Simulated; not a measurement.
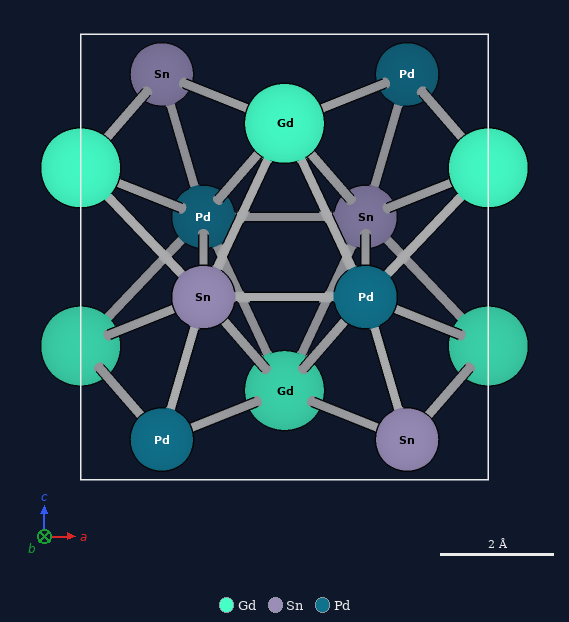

**Figure 1.** The structure (ball-and-stick view of the cell of the calculation, along the b axis). An atom can appear more than once, as a periodic image.

**Run report: GdSnPd, single-point calculation (part 1 of 2)**

GdSnPd (Pnma, 12 atoms in the cell), computed with DFT r2SCAN, scalar-relativistic, plane waves, PAW, spin-polarised.

The structure derives from an entry of the Crystallography Open Database. Figures and captions count atoms from 1; the log counts them from 0 in places.

### Input
```yaml
crystal:
  lattice:
    - [7.27810009, 0.0, 0.0]
    - [0.0, 4.62330924, 0.0]
    - [0.0, 0.0, 7.95132936]
  atoms:
    - { symbol: Gd, position: [0.0, 0.25, 0.7], spin: 7.0 }
    - { symbol: Gd, position: [0.5, 0.75, 0.2], spin: 7.0 }
    - { symbol: Gd, position: [0.5, 0.25, 0.8], spin: 7.0 }
    - { symbol: Gd, position: [0.0, 0.75, 0.3], spin: 7.0 }
    - { symbol: Sn, position: [0.301, 0.25, 0.41] }
    - { symbol: Sn, position: [0.199, 0.75, 0.91] }
    - { symbol: Sn, position: [0.801, 0.25, 0.09] }
    - { symbol: Sn, position: [0.699, 0.75, 0.59] }
    - { symbol: Pd, position: [0.199, 0.25, 0.09] }
    - { symbol: Pd, position: [0.301, 0.75, 0.59] }
    - { symbol: Pd, position: [0.699, 0.25, 0.41] }
    - { symbol: Pd, position: [0.801, 0.75, 0.91] }
basis:
  ecutwfc: 500
kpoints:
  mp_grid: { grid: [4, 4, 2] }
hamiltonian:
  xc: r2scan
scf:
  occupations: { method: gaussian, width: 0.1 }
  lower_state_search: "off"
output:
  forces: true
  stress: true
  eigenvalues: true
  populations: true
  hubbard: { sites: [{ species: Gd, l: f }] }
magnetization:
  spin_polarized: true
```

Run on 8 threads of Arm Neoverse V2, 24 GiB of memory available, shared host.

Run as:
```bash
dft run input.yaml --threads 8 --pin off --max-ram 14336MiB --backend cpu --events-out ev --progress --plain --runs-dir out
```

### Output
```
Gd: projections on atomic orbitals take those of the free atom [Kr 4d10] 4f7 5s2 5p6 5d1 6s2, of charge +0.00 (hamiltonian.pseudopotentials.projection_atoms); the dataset's partial waves leave at most 2.5e-4 of an orbital's norm unspanned inside its sphere
Engine: dft, aarch64-unknown-linux-gnu
Pseudopotentials: kind: paw
Pseudopotential: Gd, paw, valence charge 18, recommended cutoff 500 eV (meta_gga), Gd.paw
Pseudopotential: Sn, paw, valence charge 14, recommended cutoff 500 eV (meta_gga), Sn.paw
Pseudopotential: Pd, paw, valence charge 18, recommended cutoff 500 eV (meta_gga), Pd.paw
Functional definition: r2SCAN
  parameter k0 = 0.174
  parameter k1 = 0.065
  parameter a1 = 4.9479
  exchange = r2scan_x(k0 = k0, k1 = k1, a1 = a1)
  correlation = r2scan_c
Crystal: 12 atoms, lattice volume = 267.554 Å³
Basis set: ecut = 500 eV, 6831 PW (Γ), exchange–correlation on 216×144×240 points (64 copies of the dense FFT grid, shifted against one another)
Bands: 137, of which v1, the nominal top of the filled ones, is band 100 counted from 1 (99 counted from 0)
Symmetry: 8 space group operations
Space group: Pnma (ITA 62), of the structure as read, at distance tolerance 6.4e-5 Å
Magnetic group: BNS 62.441 (UNI 539), of the structure as read, at distance tolerance 6.4e-5 Å
k-points: 18 of 32
Non-local potential: Gd, projectors of the file, l = 0: 3, l = 1: 2, l = 2: 2, l = 3: 3
Non-local potential: Sn, projectors of the file, l = 0: 2, l = 1: 2, l = 2: 2, l = 3: 2
Non-local potential: Pd, projectors of the file, l = 0: 2, l = 1: 2, l = 2: 2, l = 3: 1
PAW form: soft (Blöchl's): semilocal exchange-correlation on the pseudo side does not see the compensation charge
PAW frozen core: Gd, regenerated for the run's functional (the file was generated under x = pbe(κ = 0.804, μ = 0.2195149727645171), c = pbe(β = 0.06672455060314922))
PAW frozen core: Sn, regenerated for the run's functional (the file was generated under x = pbe(κ = 0.804, μ = 0.2195149727645171), c = pbe(β = 0.06672455060314922))
PAW frozen core: Pd, regenerated for the run's functional (the file was generated under x = pbe(κ = 0.804, μ = 0.2195149727645171), c = pbe(β = 0.06672455060314922))
PAW one-centre angular grid: Gd, 2702 points (default); XC on 224 Gauss nodes
PAW one-centre angular grid: Sn, 590 points (default); XC on 249 of its mesh's 2787 points in the sphere
PAW one-centre angular grid: Pd, 590 points (default); XC on 160 Gauss nodes
Initial density: superposition of atomic densities (chi_scale 0.1, normalization cell, long waves kept (reshape's long-wave potential 0.00 eV rms))
Starting moments: Σ|m| = 28 μB on 4 of 12 sites
Initial wavefunctions: pseudopotential atomic-orbital guess
Functional: x = r2scan, c = r2scan; τ floored in thin density (d = 2e-4 eV/Å³)
SCF iter   1: F=-86024.658765 eV  HF=-89619.354569 eV  |F-HF|=3.59e3  |Δ(HF+E_count)|=         —  Δρ=6.19e-1 (↑3.13e-1 ↓6.19e-1)  dr2=3.48e3  dr2_τ=1.48e1  dr2_m=9.69e1  M=6.133 μB ∫|m|=6.862 μB  β_m=0.30  ethr=3.10e-3  ⟨swp⟩=6.0  Hψ=17910  notcnv=0  defer=1
preconditioner: auto → Kerker (q_TF=auto, 2.599 Å⁻¹)  [metal: Δε(μ)=0.014 eV  Ē_g=14.138 eV  σ=0.100 eV  W_gap=0.08  n_scr=74 (ndim 8)  ℏωp=28.7 eV  f_vac=0.000  D(μ)=10.64/eV (n_scr^D=74)]
spin=Collinear: Kerker preconditioning applied to the charge; magnetization (m = ρ↑ − ρ↓) channel mixes plain (no charge-response kernel on spin).
SCF iter   2: F=-87004.785717 eV  HF=-89935.024307 eV  |F-HF|=2.93e3  |Δ(HF+E_count)|=    3.16e2  Δρ=6.15e-1 (↑6.15e-1 ↓3.66e-1)  dr2=2.56e3  dr2_τ=1.88e1  dr2_m=4.55e1  M=3.497 μB ∫|m|=3.807 μB  β_m=0.30  ethr=3.10e-3  ⟨swp⟩=10.4  Hψ=16148  notcnv=0  defer=757  κ⁻¹=1.0e0(r=1)
SCF iter   3: F=-89034.998151 eV  HF=-89486.560090 eV  |F-HF|=4.52e2  |Δ(HF+E_count)|=    4.48e2  Δρ=3.24e-1 (↑7.53e-2 ↓3.24e-1)  dr2=3.84e2  dr2_τ=5.65e0  dr2_m=4.48e1  M=19.851 μB ∫|m|=20.270 μB  β_m=1.00  ethr=3.10e-3  ⟨swp⟩=5.4  Hψ=14570  notcnv=0  defer=611  κ⁻¹=8.4e-3(r=2)
SCF iter   4: F=-87186.098774 eV  HF=-89514.792395 eV  |F-HF|=2.33e3  |Δ(HF+E_count)|=    2.82e1  Δρ=5.99e-1 (↑1.98e-1 ↓5.99e-1)  dr2=1.96e3  dr2_τ=3.71e0  dr2_m=1.08e2  M=1.451 μB ∫|m|=2.733 μB  β_m=0.30  ethr=3.10e-3  ⟨swp⟩=5.7  Hψ=15047  notcnv=0  defer=551  κ⁻¹=1.3e-4(r=3)
SCF iter   5: F=-87778.063462 eV  HF=-89549.109212 eV  |F-HF|=1.77e3  |Δ(HF+E_count)|=    3.43e1  Δρ=4.70e-1 (↑4.70e-1 ↓2.88e-1)  dr2=1.53e3  dr2_τ=5.07e0  dr2_m=2.12e1  M=5.684 μB ∫|m|=5.969 μB  β_m=0.30  ethr=3.10e-3  ⟨swp⟩=10.1  Hψ=16088  notcnv=0  defer=947  κ⁻¹=1.8e-5(r=4)
SCF iter   6: F=-88978.050154 eV  HF=-89486.502251 eV  |F-HF|=5.08e2  |Δ(HF+E_count)|=    6.26e1  Δρ=2.79e-1 (↑2.79e-1 ↓1.28e-1)  dr2=4.25e2  dr2_τ=3.75e0  dr2_m=1.53e1  M=13.783 μB ∫|m|=13.913 μB  β_m=1.00  ethr=3.10e-3  ⟨swp⟩=5.2  Hψ=12786  notcnv=0  defer=656  κ⁻¹=1.2e-5(r=5)
SCF iter   7: F=-89477.184870 eV  HF=-89472.744867 eV  |F-HF|=4.44e0  |Δ(HF+E_count)|=    1.38e1  Δρ=2.43e-1 (↑2.43e-1 ↓2.29e-1)  dr2=2.25e1  dr2_τ=6.85e-1  dr2_m=1.34e2  M=27.151 μB ∫|m|=27.242 μB  β_m=1.00  ethr=3.10e-3  ⟨swp⟩=3.8  Hψ=9919  notcnv=0  defer=731  κ⁻¹=9.9e-6(r=6)
SCF iter   8: F=-89477.175162 eV  HF=-89447.441629 eV  |F-HF|=2.97e1  |Δ(HF+E_count)|=    2.53e1  Δρ=4.56e-2 (↑3.64e-2 ↓4.56e-2)  dr2=1.81e1  dr2_τ=4.17e-1  dr2_m=2.28e0  M=28.506 μB ∫|m|=28.811 μB  β_m=1.00  ethr=3.10e-3  ⟨swp⟩=3.1  Hψ=11487  notcnv=0  defer=631  κ⁻¹=1.1e-6(r=7)
SCF iter   9: F=-89481.881237 eV  HF=-89461.954337 eV  |F-HF|=1.99e1  |Δ(HF+E_count)|=    1.45e1  Δρ=2.36e-2 (↑2.27e-2 ↓2.36e-2)  dr2=1.29e1  dr2_τ=1.49e-2  dr2_m=1.10e-2  M=28.632 μB ∫|m|=29.034 μB  β_m=1.20  ethr=3.10e-3  ⟨swp⟩=2.3  Hψ=6562  notcnv=0  defer=627
Mixer restart at iter 9: flushing history
spin-set hold released at iteration 9 (site moments contracting): the magnetisation degrees of freedom join the quasi-Newton model from the next iteration; the mixer history was flushed
SCF iter  10: F=-89489.414576 eV  HF=-89475.303571 eV  |F-HF|=1.41e1  |Δ(HF+E_count)|=    1.33e1  Δρ=1.26e-2 (↑1.21e-2 ↓1.26e-2)  dr2=4.21e0  dr2_τ=3.09e-2  dr2_m=1.21e-2  M=28.607 μB ∫|m|=29.081 μB  β_m=1.20  ethr=3.10e-3  ⟨swp⟩=3.0  Hψ=8992  notcnv=0  defer=625  κ⁻¹=1.0e0(r=1)
SCF iter  11: F=-89493.138402 eV  HF=-89490.196171 eV  |F-HF|=2.94e0  |Δ(HF+E_count)|=    1.49e1  Δρ=8.66e-3 (↑7.21e-3 ↓8.66e-3)  dr2=7.59e-1  dr2_τ=2.11e-2  dr2_m=8.00e-3  M=28.604 μB ∫|m|=29.138 μB  β_m=1.20  ethr=2.11e-3  ⟨swp⟩=2.9  Hψ=9694  notcnv=0  defer=630  κ⁻¹=1.7e-2(r=2)
SCF iter  12: F=-89493.506831 eV  HF=-89493.445448 eV  |F-HF|=6.14e-2  |Δ(HF+E_count)|=    3.25e0  Δρ=3.95e-3 (↑3.95e-3 ↓3.41e-3)  dr2=2.78e-1  dr2_τ=1.98e-3  dr2_m=8.03e-4  M=28.638 μB ∫|m|=29.180 μB  β_m=1.20  ethr=3.79e-4  ⟨swp⟩=3.1  Hψ=9573  notcnv=0  defer=630  κ⁻¹=8.4e-3(r=3)
SCF iter  13: F=-89493.540949 eV  HF=-89492.889878 eV  |F-HF|=6.51e-1  |Δ(HF+E_count)|=   5.56e-1  Δρ=1.97e-3 (↑1.88e-3 ↓1.97e-3)  dr2=2.70e-2  dr2_τ=1.28e-3  dr2_m=9.63e-4  M=28.657 μB ∫|m|=29.217 μB  β_m=1.20  ethr=1.39e-4  ⟨swp⟩=3.3  Hψ=8782  notcnv=0  defer=630  κ⁻¹=2.5e-3(r=4)
SCF iter  14: F=-89493.600800 eV  HF=-89493.337669 eV  |F-HF|=2.63e-1  |Δ(HF+E_count)|=   4.48e-1  Δρ=1.30e-3 (↑1.30e-3 ↓1.19e-3)  dr2=7.56e-3  dr2_τ=6.93e-4  dr2_m=4.89e-4  M=28.662 μB ∫|m|=29.220 μB  β_m=1.20  ethr=1.35e-5  ⟨swp⟩=2.8  Hψ=9230  notcnv=0  defer=624  κ⁻¹=6.4e-4(r=5)
SCF iter  15: F=-89493.623098 eV  HF=-89493.574647 eV  |F-HF|=4.85e-2  |Δ(HF+E_count)|=   2.37e-1  Δρ=7.83e-4 (↑7.83e-4 ↓7.26e-4)  dr2=3.77e-3  dr2_τ=1.72e-4  dr2_m=4.29e-5  M=28.658 μB ∫|m|=29.219 μB  β_m=1.20  ethr=3.78e-6  ⟨swp⟩=2.4  Hψ=8347  notcnv=0  defer=624  κ⁻¹=1.1e-4(r=6)
SCF iter  16: F=-89493.626971 eV  HF=-89493.628359 eV  |F-HF|=1.39e-3  |Δ(HF+E_count)|=   5.37e-2  Δρ=2.52e-4 (↑2.50e-4 ↓2.52e-4)  dr2=6.82e-4  dr2_τ=1.04e-5  dr2_m=1.54e-6  M=28.655 μB ∫|m|=29.221 μB  β_m=1.20  ethr=1.89e-6  ⟨swp⟩=2.1  Hψ=7625  notcnv=0  defer=624  κ⁻¹=2.8e-5(r=7)
SCF iter  17: F=-89493.627139 eV  HF=-89493.626553 eV  |F-HF|=5.85e-4  |Δ(HF+E_count)|=   1.81e-3  Δρ=1.40e-4 (↑1.40e-4 ↓1.26e-4)  dr2=1.80e-4  dr2_τ=6.12e-6  dr2_m=1.08e-6  M=28.656 μB ∫|m|=29.222 μB  β_m=1.20  ethr=3.41e-7  ⟨swp⟩=2.0  Hψ=7446  notcnv=0  defer=624  κ⁻¹=3.1e-6(r=8)
SCF iter  18: F=-89493.627425 eV  HF=-89493.627060 eV  |F-HF|=3.65e-4  |Δ(HF+E_count)|=   5.06e-4  Δρ=6.80e-5 (↑6.80e-5 ↓6.10e-5)  dr2=5.84e-5  dr2_τ=4.10e-7  dr2_m=6.47e-7  M=28.658 μB ∫|m|=29.219 μB  β_m=1.20  ethr=8.98e-8  ⟨swp⟩=2.1  Hψ=7806  notcnv=0  defer=624  κ⁻¹=3.5e-6(r=8)
SCF iter  19: F=-89493.627492 eV  HF=-89493.627830 eV  |F-HF|=3.38e-4  |Δ(HF+E_count)|=   7.70e-4  Δρ=6.31e-5 (↑6.10e-5 ↓6.31e-5)  dr2=2.64e-5  dr2_τ=1.00e-6  dr2_m=1.06e-7  M=28.658 μB ∫|m|=29.218 μB  β_m=1.20  ethr=2.92e-8  ⟨swp⟩=2.5  Hψ=8170  notcnv=0  defer=624  κ⁻¹=4.3e-6(r=8)
SCF iter  20: F=-89493.627556 eV  HF=-89493.627522 eV  |F-HF|=3.37e-5  |Δ(HF+E_count)|=   3.08e-4  Δρ=2.98e-5 (↑2.98e-5 ↓2.33e-5)  dr2=6.05e-6  dr2_τ=1.10e-7  dr2_m=1.02e-7  M=28.658 μB ∫|m|=29.219 μB  β_m=1.20  ethr=1.32e-8  ⟨swp⟩=2.0  Hψ=7370  notcnv=0  defer=624  κ⁻¹=3.2e-6(r=8)
SCF iter  21: F=-89493.627564 eV  HF=-89493.627599 eV  |F-HF|=3.53e-5  |Δ(HF+E_count)|=   7.67e-5  Δρ=1.38e-5 (↑1.22e-5 ↓1.38e-5)  dr2=1.33e-6  dr2_τ=6.59e-8  dr2_m=2.03e-8  M=28.659 μB ∫|m|=29.219 μB  β_m=1.20  ethr=3.03e-9  ⟨swp⟩=2.0  Hψ=7360  notcnv=0  defer=624  κ⁻¹=2.6e-5(r=8)
SCF iter  22: F=-89493.627565 eV  HF=-89493.627575 eV  |F-HF|=1.02e-5  |Δ(HF+E_count)|=   2.36e-5  Δρ=9.81e-6 (↑8.58e-6 ↓9.81e-6)  dr2=6.64e-7  dr2_τ=2.17e-8  dr2_m=7.15e-9  M=28.658 μB ∫|m|=29.219 μB  β_m=1.20  ethr=6.64e-10  ⟨swp⟩=2.0  Hψ=7382  notcnv=0  defer=624  κ⁻¹=3.6e-5(r=8)
SCF iter  23: F=-89493.627566 eV  HF=-89493.627566 eV  |F-HF|=5.96e-7  |Δ(HF+E_count)|=   9.72e-6  Δρ=6.38e-6 (↑6.38e-6 ↓6.08e-6)  dr2=2.64e-7  dr2_τ=2.65e-9  dr2_m=3.50e-9  M=28.658 μB ∫|m|=29.219 μB  β_m=1.20  ethr=3.32e-10  ⟨swp⟩=2.0  Hψ=7366  notcnv=0  defer=624  κ⁻¹=9.6e-6(r=8)
SCF iter  24: F=-89493.627566 eV  HF=-89493.627568 eV  |F-HF|=1.67e-6  |Δ(HF+E_count)|=   2.24e-6  Δρ=3.33e-6 (↑3.33e-6 ↓2.69e-6)  dr2=6.49e-8  dr2_τ=3.13e-9  dr2_m=1.84e-9  M=28.658 μB ∫|m|=29.219 μB  β_m=1.20  ethr=5.00e-11  ⟨swp⟩=13.6  Hψ=28097  notcnv=0  κ⁻¹=1.7e-5(r=8)
SCF iter  25: F=-89493.627566 eV  HF=-89493.627566 eV  |F-HF|=4.90e-9  |Δ(HF+E_count)|=   1.54e-6  Δρ=1.25e-6 (↑1.06e-6 ↓1.25e-6)  dr2=1.18e-8  dr2_τ=5.88e-10  dr2_m=6.42e-10  M=28.658 μB ∫|m|=29.219 μB  β_m=1.20  ethr=3.24e-11  ⟨swp⟩=3.9  Hψ=13461  notcnv=0  κ⁻¹=3.3e-5(r=8)
SCF iter  26: F=-89493.627566 eV  HF=-89493.627566 eV  |F-HF|=2.82e-8  |Δ(HF+E_count)|=   3.85e-8  Δρ=6.94e-7 (↑6.40e-7 ↓6.94e-7)  dr2=4.70e-9  dr2_τ=1.15e-10  dr2_m=5.80e-11  M=28.658 μB ∫|m|=29.219 μB  β_m=1.20  ethr=5.91e-12  ⟨swp⟩=3.5  Hψ=13448  notcnv=0  κ⁻¹=2.2e-5(r=8)
SCF iter  27: F=-89493.627566 eV  HF=-89493.627566 eV  |F-HF|=5.24e-10  |Δ(HF+E_count)|=   2.46e-8  Δρ=5.25e-7 (↑5.25e-7 ↓4.13e-7)  dr2=1.97e-9  dr2_τ=6.44e-11  dr2_m=4.46e-11  M=28.658 μB ∫|m|=29.219 μB  ethr=2.35e-12  ⟨swp⟩=3.0  Hψ=10542  notcnv=0
SCF 1 converged in 27 iterations: F = -89493.627566 eV  dr2 = 1.97e-9
  greatest PAW one-centre occupation: 1.003 electrons in one spin orbital (limit 2), on the Pd atom at site 11 (counted from 0), in its partial waves of l = 0
```

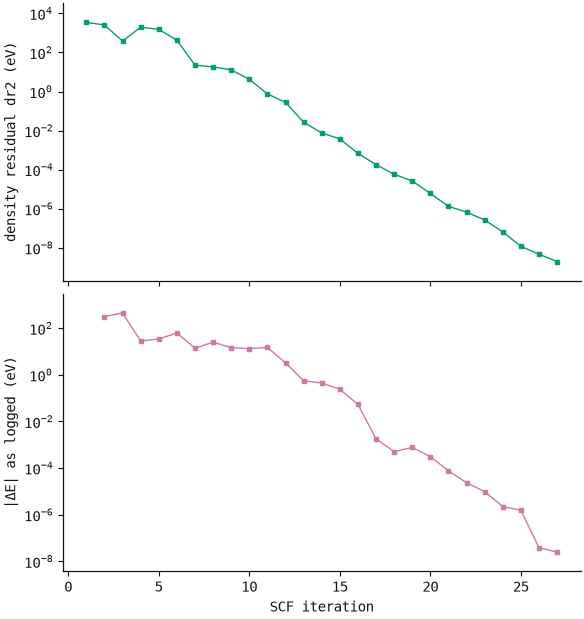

**Figure 2.** Convergence of the self-consistent field: density residual dr2 and size of the energy change against the SCF iteration. The residual comes down, with one marked jump up, by a factor of about 5, at step 4.

```
this state was not tested for a lower state beside it, because the mixer in use, unlike msr1, does not test its closes by its own steps (another_mixer; see scf.mixing.algorithm and scf.lower_state_search)
SCF converged after 27 iterations
Magnetization: 28.6583 μB (114.3291 up, 85.6709 down)
Absolute magnetization: 29.2151 μB (∫|ρ↑−ρ↓|, with the PAW one-centre terms)
Spin contamination: 0.1052 ħ² per cell (⟨S²⟩ above its minimum at these occupations)
Per-site moments (μB) at R_I (Å): [(7.09386972752188, 1.3120035789085094), (7.093869727521879, 1.3120035789085096), (7.093869727521878, 1.3120035789085096), (7.093869727521876, 1.3120035789085096), (-0.01832518865754146, 1.0933357578640839), (-0.0183251886575415, 1.093335757864084), (-0.018325188657541156, 1.093335757864084), (-0.0183251886575418, 1.0933357578640843), (-0.027011327804129747, 1.0933357578640839), (-0.027011327804129313, 1.093335757864084), (-0.027011327804128293, 1.093335757864084), (-0.027011327804129827, 1.0933357578640843)]
Free energy (F): -89493.627566 eV
Harris-Foulkes:  -89493.627566 eV  (|F-HF|=5.24e-10)
Internal energy: -89493.603517 eV  (E = F + TS)
E sigma→0 (E₀):  -89493.615542 eV
Entropy (-TS):   -0.024049 eV (-2.004 meV/atom)
Fermi energy:    15.035159 eV
--- Per-component energies (eV) ---
  E_band       = -1093.894688
  E_kinetic    = 4430.126582
  E_local      = -19376.007265  (includes V_loc(G=0)·N_el)
  E_nonlocal   = 1874.138817
  E_hartree    = 8777.348381
  E_xc         = -3048.267153
  E_vxc        = -2492.502154  (∫ρ·V_xc dr)
  E_paw        = -57607.174335  (= ΣΔE_a)
  E_vpaw       = -3242.839176  (= ΣTr[D̂ρ^β])
  E_aug_tail   = 0.000431  (compensation charges beyond the density's cutoff)
  E_vtau       = 158.491805  (kinetic-family band-sum trace: ∫τ·v_τ [+ j·A + Jᵃ·Aᵃ] dr)
  E_ewald      = -24546.259208
  E_core_change = 2.490234  (= ΣΔE_core)
  E_smearing   = -0.024049  (= −TS)
  E_closure    = 0.000000  (closes the sum)
  Σ components = -89493.627566   (vs F -89493.627566, Δ=0.00e0)
```

Timing: the r2SCAN single point behind this (12 atoms in its input) took 67 s of wall time on 8 threads of Arm Neoverse V2. The machine was shared, and the program was a development build.
